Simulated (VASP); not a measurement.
# BN (Qingsongite): structure and properties in VASP, part 4 of 5

How well does SCAN reproduce what experiment finds for BN (Qingsongite)? The cell is relaxed first, and properties follow on it. The start is a cell from a database of measured crystal structures.

VASP 6.6.1, plane waves and PAW; the level of theory is named at each step.

So far, gap on the k-mesh (eV): step 2 (relaxing cell and atoms (SCAN)) 5.08; step 5 (total and projected DOS (SCAN)) 4.97; step 7 (volume scan with SCAN, volume scale 0.94) 5.16; step 8 (volume scan with SCAN, volume scale 0.96) 5.13.

**10. Volume scan with SCAN, volume scale 1**

Level of this step: SCAN; plane waves and PAW (B, N) (VASP).

Input file INCAR:

```
SYSTEM = BN
PREC = Accurate
ENCUT = 520
EDIFF = 1E-06
NELM = 100
ISMEAR = 0
SIGMA = 0.05
LREAL = .FALSE.
ALGO = Normal
METAGGA = SCAN
LASPH = .TRUE.
NBANDS = 10
LORBIT = 11
LWAVE = .FALSE.
LCHARG = .FALSE.
KPAR = 2
ISIF = 2
```

Input file POSCAR:

```
BN
1.0
    0.0000000000      1.8031657440      1.8031657440
    1.8031657440      0.0000000000      1.8031657440
    1.8031657440      1.8031657440      0.0000000000
B N
1 1
Direct
    0.0000000000      0.0000000000      0.0000000000
    0.2500000000      0.2500000000      0.2500000000
```

Input file KPOINTS:

```
Automatic mesh
0
Gamma
11 11 11
0 0 0
```

PAW data sets: B and N (PBE family, release 64).

Started as:

```bash
$ mpirun -np 2 vasp_std
```

Output:

```text
[... set-up lines as in an earlier step ...]
 entering main loop
       N       E                     dE             d eps       ncg     rms          rms(c)
[... 11 cycles as in an earlier step ...]
DAV:  12    -0.195429630473E+02    0.98336E-07   -0.16160E-06  1108   0.140E-02
   1 F= -.19542963E+02 E0= -.19542963E+02  d E =-.149156E-11
```

Run time: 8.8 s. Hardware: 2 MPI ranks of Intel Xeon 6975P-C (Granite Rapids), shared host; peak memory 0.23 GiB.

Parts of OUTCAR (step 10):

```text
  Total        0.0095323      0.0095323      0.0095323      0.0000000      0.0000000      0.0000000
  in kB        1.3024804      1.3024804      1.3024804      0.0000000      0.0000000      0.0000000
  external PRESSURE =       1.3024804 kB  Pullay stress =       0.0000000 kB

[... 5 parts as in an earlier step ...]

[... 1 further part left out ...]
[key lines of the parts left out:]
E-fermi :   7.5018
```

The pressure falls from 8.41 to 0.13 GPa.

The run ends at a pressure of 0.13 GPa.

**11. Volume scan with SCAN, volume scale 1.02**

INCAR is that of step 10.

Input file POSCAR:

```
BN
1.0
    0.0000000000      1.8151075870      1.8151075870
    1.8151075870      0.0000000000      1.8151075870
    1.8151075870      1.8151075870      0.0000000000
B N
1 1
Direct
    0.0000000000      0.0000000000      0.0000000000
    0.2500000000      0.2500000000      0.2500000000
```

KPOINTS is that of step 10.

Started as:

```bash
$ mpirun -np 2 vasp_std
```

Output:

```text
[... set-up lines as in an earlier step ...]
 entering main loop
       N       E                     dE             d eps       ncg     rms          rms(c)
DAV:   1     0.569762652421E+01    0.56976E+01   -0.53165E+03  1144   0.822E+02
DAV:   2    -0.225661532032E+02   -0.28264E+02   -0.27529E+02  1404   0.175E+02
DAV:   3    -0.229798961583E+02   -0.41374E+00   -0.41333E+00  1306   0.192E+01
DAV:   4    -0.229804681889E+02   -0.57203E-03   -0.57202E-03  1238   0.765E-01
[...]
DAV:  10    -0.195381427727E+02   -0.10850E-03   -0.47882E-04  1234   0.215E-01    0.418E-02
DAV:  11    -0.195381221312E+02    0.20642E-04   -0.87926E-05  1250   0.664E-02    0.837E-03
DAV:  12    -0.195381216432E+02    0.48803E-06   -0.20434E-06  1136   0.156E-02
   1 F= -.19538122E+02 E0= -.19538122E+02  d E =-.251219E-23
```

The job ended after 7.6 s (2 MPI ranks; peak memory 0.22 GiB; 14 s of CPU time).

From OUTCAR (step 11):

```text
  Total       -0.5534627     -0.5534627     -0.5534627      0.0000000      0.0000000      0.0000000
  in kB      -74.1415734    -74.1415734    -74.1415734      0.0000000      0.0000000      0.0000000
  external PRESSURE =     -74.1415734 kB  Pullay stress =       0.0000000 kB

 POSITION                                       TOTAL-FORCE (eV/Angst)
 -----------------------------------------------------------------------------------
      0.00000      0.00000      0.00000         0.000000     -0.000000      0.000000
      0.90755      0.90755      0.90755        -0.000000      0.000000     -0.000000
 -----------------------------------------------------------------------------------
    total drift:                               -0.000002     -0.000002     -0.000002

  FREE ENERGIE OF THE ION-ELECTRON SYSTEM (eV)
  ---------------------------------------------------
  free  energy   TOTEN  =       -19.5381216432 eV

  energy  without entropy=      -19.5381216432  energy(sigma->0) =      -19.53812164

[... 1 part as in an earlier step ...]

[... 2 further parts left out ...]
[key lines of the parts left out:]
E-fermi :   7.3835
```

The pressure falls from 0.13 to -7.41 GPa, so it vanishes between these two volumes.

**12. Volume scan with SCAN, volume scale 1.04**

INCAR is that of step 11.

Input file POSCAR:

```
BN
1.0
    0.0000000000      1.8268943302      1.8268943302
    1.8268943302      0.0000000000      1.8268943302
    1.8268943302      1.8268943302      0.0000000000
B N
1 1
Direct
    0.0000000000      0.0000000000      0.0000000000
    0.2500000000      0.2500000000      0.2500000000
```

KPOINTS is that of step 11.

Started as:

```bash
$ mpirun -np 2 vasp_std
```

Output:

```text
[... set-up lines as in an earlier step ...]
 entering main loop
       N       E                     dE             d eps       ncg     rms          rms(c)
DAV:   1     0.638736219018E+01    0.63874E+01   -0.51597E+03  1152   0.814E+02
DAV:   2    -0.224207377964E+02   -0.28808E+02   -0.27946E+02  1378   0.174E+02
DAV:   3    -0.229437950078E+02   -0.52306E+00   -0.52241E+00  1312   0.210E+01
DAV:   4    -0.229444929525E+02   -0.69794E-03   -0.69793E-03  1216   0.851E-01
[...]
DAV:  10    -0.195227170881E+02   -0.12119E-03   -0.50698E-04  1226   0.227E-01    0.455E-02
DAV:  11    -0.195226921342E+02    0.24954E-04   -0.10827E-04  1230   0.709E-02    0.810E-03
DAV:  12    -0.195226915070E+02    0.62722E-06   -0.25751E-06  1182   0.175E-02
   1 F= -.19522692E+02 E0= -.19522692E+02  d E =-.235586E-21
```

Elapsed: 7.4 s, on 2 MPI ranks; peak memory 0.23 GiB; 13 s of CPU time.

OUTCAR, selected parts (step 12):

```text
  Total       -1.0878269     -1.0878269     -1.0878269     -0.0000000     -0.0000000     -0.0000000
  in kB     -142.9223312   -142.9223312   -142.9223312     -0.0000000     -0.0000000     -0.0000000
  external PRESSURE =    -142.9223312 kB  Pullay stress =       0.0000000 kB

 POSITION                                       TOTAL-FORCE (eV/Angst)
 -----------------------------------------------------------------------------------
      0.00000      0.00000      0.00000         0.000000     -0.000000     -0.000000
      0.91345      0.91345      0.91345        -0.000000      0.000000      0.000000
 -----------------------------------------------------------------------------------
    total drift:                               -0.000003     -0.000003     -0.000003

  FREE ENERGIE OF THE ION-ELECTRON SYSTEM (eV)
  ---------------------------------------------------
  free  energy   TOTEN  =       -19.5226915070 eV

  energy  without entropy=      -19.5226915070  energy(sigma->0) =      -19.52269151

[... 1 part as in an earlier step ...]

[... 2 further parts left out ...]
[key lines of the parts left out:]
E-fermi :   7.1317
```

The pressure falls from -7.41 to -14.29 GPa.

The run ends at a pressure of -14.29 GPa.

**13. Volume scan with SCAN, volume scale 1.06**

A prediction first. A parabola through the 6 pressures of evenly scaled cells so far, P = 0.12 -396.0 t +736 t² GPa with t = ln(V/V₁) and V₁ the volume at scale 1, gives -20.45 GPa at t = +0.0583.

INCAR is that of step 12.

Input file POSCAR:

```
BN
1.0
    0.0000000000      1.8385309135      1.8385309135
    1.8385309135      0.0000000000      1.8385309135
    1.8385309135      1.8385309135      0.0000000000
B N
1 1
Direct
    0.0000000000      0.0000000000      0.0000000000
    0.2500000000      0.2500000000      0.2500000000
```

KPOINTS is that of step 12.

Started as:

```bash
$ mpirun -np 2 vasp_std
```

Output:

```text
[... set-up lines as in an earlier step ...]
 entering main loop
       N       E                     dE             d eps       ncg     rms          rms(c)
DAV:   1     0.580291696627E+01    0.58029E+01   -0.51025E+03  1152   0.808E+02
DAV:   2    -0.223829669240E+02   -0.28186E+02   -0.26965E+02  1376   0.171E+02
DAV:   3    -0.229001526867E+02   -0.51719E+00   -0.51633E+00  1312   0.203E+01
DAV:   4    -0.229010454259E+02   -0.89274E-03   -0.89266E-03  1232   0.849E-01
[...]
DAV:  10    -0.194975995641E+02   -0.13833E-03   -0.54211E-04  1232   0.238E-01    0.495E-02
DAV:  11    -0.194975694087E+02    0.30155E-04   -0.13402E-04  1230   0.759E-02    0.780E-03
DAV:  12    -0.194975688975E+02    0.51114E-06   -0.31929E-06  1202   0.195E-02
   1 F= -.19497569E+02 E0= -.19497569E+02  d E =-.712963E-24
```

It took 8.6 s on 2 MPI ranks; peak memory 0.23 GiB; 16 s of CPU time.

OUTCAR, selected parts (step 13):

```text
  Total       -1.5956719     -1.5956719     -1.5956719      0.0000000      0.0000000     -0.0000000
  in kB     -205.6891485   -205.6891485   -205.6891485      0.0000000      0.0000000     -0.0000000
  external PRESSURE =    -205.6891485 kB  Pullay stress =       0.0000000 kB

 POSITION                                       TOTAL-FORCE (eV/Angst)
 -----------------------------------------------------------------------------------
      0.00000      0.00000      0.00000         0.000000     -0.000000     -0.000000
      0.91927      0.91927      0.91927        -0.000000      0.000000      0.000000
 -----------------------------------------------------------------------------------
    total drift:                               -0.000004     -0.000004     -0.000004

  FREE ENERGIE OF THE ION-ELECTRON SYSTEM (eV)
  ---------------------------------------------------
  free  energy   TOTEN  =       -19.4975688975 eV

  energy  without entropy=      -19.4975688975  energy(sigma->0) =      -19.49756890

[... 1 part as in an earlier step ...]

[... 2 further parts left out ...]
[key lines of the parts left out:]
E-fermi :   6.9274
```

The pressure falls from -14.29 to -20.57 GPa. The parabola predicted -20.45 GPa, +0.12 GPa off.

**14. Side by side**

Times are for 2 MPI ranks of Intel Xeon 6975P-C (Granite Rapids), shared host. The series side by side:

```
no.  volume scale  energy above the lowest point (meV/atom)  pressure (GPa)  gap on the k-mesh (eV)   time  memory (GiB)
  1          0.94                                     29.71           27.45                   5.163  7.8 s          0.22
  2          0.96                                     13.03           17.49                   5.134  7.8 s          0.22
  3          0.98                                      3.33           8.410                   5.106    8 s          0.22
  4             1                                         0          0.1302                   5.078  8.8 s          0.23
  5          1.02                                      2.42          -7.414                   5.049  7.6 s          0.22
  6          1.04                                     10.14          -14.29                   5.020  7.4 s          0.23
  7          1.06                                      22.7          -20.57                   4.991  8.6 s          0.23
```

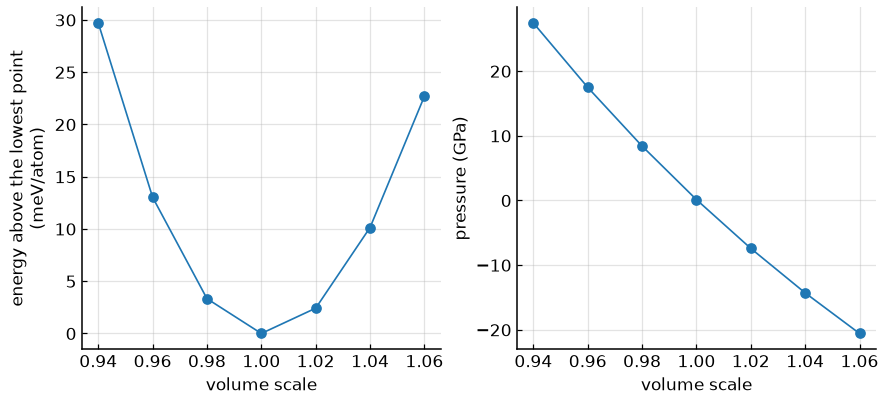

The series as plots.

**15. Fit for SCAN**

This step: Birch-Murnaghan fit, SCAN; plane waves and PAW (VASP 6.6.1).

This step runs nothing: it gathers the runs above.

Numbers from this step:

| Quantity | Value |
| --- | --- |
| pressure derivative of the bulk modulus | 3.585 |
| r.m.s. error of the fit | 7.59e-6 eV/atom |
| minimum inside the sampled range | yes |
| bulk modulus | 393.5 GPa |
| equilibrium volume of the fit | 5.870 Å³/atom |

Table of energy above the fitted minimum by volume:

```
volume (Å³/atom)  energy above the fitted minimum (eV/atom)
           5.511                                     0.0297
           5.628                                     0.0131
           5.746                                    0.00336
           5.863                                     2.6e-5
           5.980                                    0.00245
           6.097                                     0.0102
           6.215                                     0.0227
```

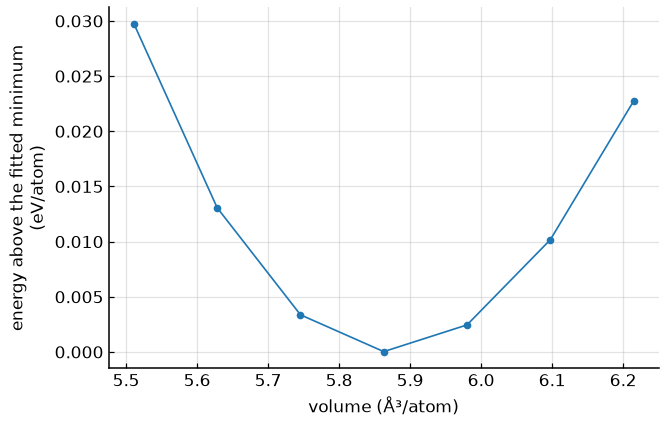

Energy above the fitted minimum, plotted against volume.

The fitted volume lies +0.13 % from the relaxed one. At a finite cutoff and mesh the minimum of the energy and the zero of the stress don't quite coincide, and the relaxation stops at a threshold.

**16. Optical spectrum (SCAN)**

This step: SCAN; plane waves and PAW (B, N) (VASP 6.6.1).

LOPTICS sums transitions from filled to empty bands. The mesh is finer than in the run before. NBANDS is raised for it.

INCAR: that of step 13 with these lines changed.

```diff
@@ -11,3 +11,3 @@
 LASPH = .TRUE.
-NBANDS = 10
+NBANDS = 20
 LORBIT = 11
@@ -16,2 +16,4 @@
 KPAR = 2
-ISIF = 2
+LOPTICS = .TRUE.
+NEDOS = 1500
+CSHIFT = 0.1
```

Input file POSCAR:

```
BN
1.0
    0.0000000000      1.8031657440      1.8031657440
    1.8031657440      0.0000000000      1.8031657440
    1.8031657440      1.8031657440      0.0000000000
B N
1 1
Direct
    0.0000000000      0.0000000000      0.0000000000
    0.2500000000      0.2500000000      0.2500000000
```

Input file KPOINTS:

```
Automatic mesh
0
Gamma
16 16 16
0 0 0
```

Started as:

```bash
$ mpirun -np 2 vasp_std
```

Output:

```text
[... set-up lines as in an earlier step ...]
 entering main loop
       N       E                     dE             d eps       ncg     rms          rms(c)
DAV:   1     0.166120798430E+02    0.16612E+02   -0.44213E+03  5896   0.407E+02
DAV:   2    -0.223748338545E+02   -0.38987E+02   -0.37680E+02  7012   0.130E+02
DAV:   3    -0.230076694515E+02   -0.63284E+00   -0.63097E+00  7008   0.138E+01
DAV:   4    -0.230081424200E+02   -0.47297E-03   -0.47296E-03  6528   0.400E-01
DAV:   5    -0.230081426092E+02   -0.18919E-06   -0.18908E-06  6880   0.843E-03    0.663E+00
DAV:   6    -0.194612081384E+02    0.35469E+01   -0.17122E+00  6016   0.477E+00    0.360E+00
DAV:   7    -0.195254736788E+02   -0.64266E-01   -0.21091E-01  6188   0.238E+00    0.192E+00
DAV:   8    -0.195432510549E+02   -0.17777E-01   -0.55122E-02  6488   0.108E+00    0.209E-01
DAV:   9    -0.195429269193E+02    0.32414E-03   -0.40529E-03  6680   0.279E-01    0.125E-01
DAV:  10    -0.195430261871E+02   -0.99268E-04   -0.41376E-04  6464   0.107E-01    0.223E-02
DAV:  11    -0.195430164916E+02    0.96955E-05   -0.22572E-05  7048   0.225E-02    0.100E-02
DAV:  12    -0.195430197165E+02   -0.32249E-05   -0.67873E-07  5340   0.456E-03    0.941E-04
DAV:  13    -0.195430194290E+02    0.28753E-06   -0.11267E-07  3532   0.149E-03
   1 F= -.19543019E+02 E0= -.19543019E+02  d E =-.175606E-15
 optical routines
 imaginary and real dielectric function
 direction            1
 direction            2
 direction            3
```

It took 32 s on 2 MPI ranks; peak memory 0.31 GiB; 62 s of CPU time.

Parts of OUTCAR (step 16):

```text
   k-points           NKPTS =    145   k-points in BZ     NKDIM =    145   number of bands    NBANDS=     20

   NELECT =       8.0000    total number of electrons

 E-fermi :   7.5446

 k-point     1 :       0.0000    0.0000    0.0000
  band No.  band energies     occupation
      1     -14.1147      2.00000
      2       7.2922      2.00000
      3       7.2922      2.00000
      4       7.2922      2.00000
      5      16.8151      0.00000
      6      16.8151      0.00000
      7      16.8151      0.00000
      8      18.4436      0.00000
      9      33.5413      0.00000
    ...

  Total        0.0102559      0.0102559      0.0102559     -0.0000000     -0.0000000     -0.0000000
  in kB        1.4013460      1.4013460      1.4013460     -0.0000000     -0.0000000     -0.0000000
  external PRESSURE =       1.4013460 kB  Pullay stress =       0.0000000 kB

  FREE ENERGIE OF THE ION-ELECTRON SYSTEM (eV)
  ---------------------------------------------------
  free  energy   TOTEN  =       -19.5430194290 eV

  energy  without entropy=      -19.5430194290  energy(sigma->0) =      -19.54301943

 plasma frequency squared (from intraband transitions) (eV^2)
  --------------------------------------------------------------------------------------
       0.000       0.000      -0.000
       0.000       0.000      -0.000
       0.000      -0.000       0.000

[... 11 parts as in an earlier step ...]

[... 6 further parts left out ...]
```

These are independent-particle spectra without excitons or local fields, and fine structure depends on the mesh and on CSHIFT.

This step gave:

```yaml
electronic_steps: 13
bands: 20
irreducible_k_points: 145
free_energy_toten: -19.54 eV
fermi_energy: 7.545 eV
pressure: 0.1401 GPa
conduction_bottom_at_k: 0.5, 0.5, 0
gap_on_the_k_mesh: 4.970 eV
least_direct_gap_on_the_k_mesh: 9.523 eV
```

The imaginary dielectric function, xx has structure finer than the step of the table below, so its rows give means over 2 eV, whole bins alone (the curve runs from 0 to 25.0 eV). Peaks (eV: height): 12.7: 16.3, 15.6: 8.16.

The imaginary dielectric function, xx by photon energy; means over each step:

```
photon energy (eV)  imaginary dielectric function, xx
                 2                            0.00816
                 4                             0.0194
                 6                             0.0413
                 8                              0.117
                10                               3.42
                12                               11.0
                14                               8.34
                16                               5.35
                18                               2.91
                20                               1.46
                22                               1.04
```

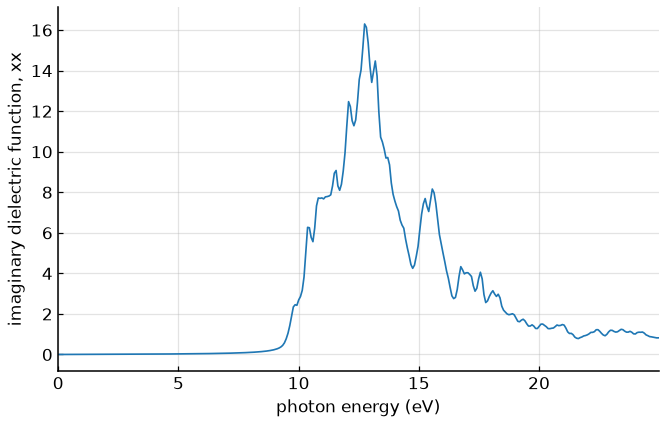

Imaginary dielectric function, xx against photon energy.

The real dielectric function, xx by photon energy:

```
photon energy (eV)  real dielectric function, xx
               0.0                          4.41
               2.5                          4.54
               5.0                          4.98
               7.5                          6.15
              10.0                          10.8
              12.5                          7.11
              15.0                         0.607
              17.5                         -1.90
              20.0                         -1.21
              22.5                        -0.649
```

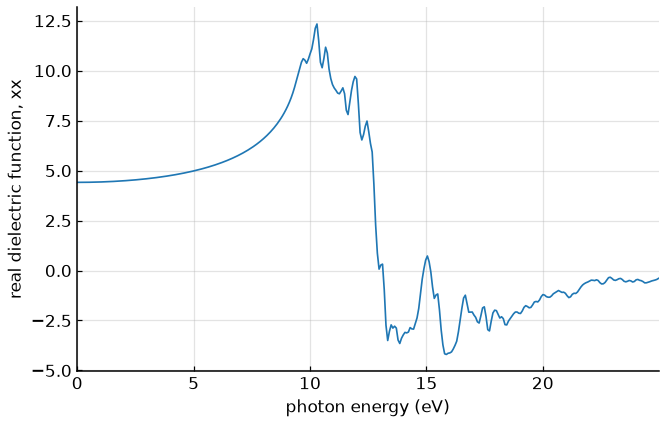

Real dielectric function, xx against photon energy.

The mean of ε2 over directions passes 5 % of its top at 9.56 eV, against a least direct gap of 9.52 eV on this mesh, so absorption sets in close to the direct gap. The indirect gap (4.97 eV in the band run) doesn't show, since phonons are left out.

(Continued in part 5 of 5.)

[Lines on the potential files, build, host, timing and source positions are cut from VASP's logs without a mark.]

[Logs are printed without paths, hosts, clocks, repeated set-up lines and the standing remarks that a program may print on its own settings, such as how far it seeks lower states.]

[Hosts, paths, dates, database ids (printed as entryN), source tags and the programs' standing remarks are cut or masked in the printed files.]

[A measured line is paired with the nearest computed mode of its activity, which favours agreement.]

[In band tables of VASP the shares of atoms and orbitals are scaled to a sum of 1 inside the atoms' spheres.]
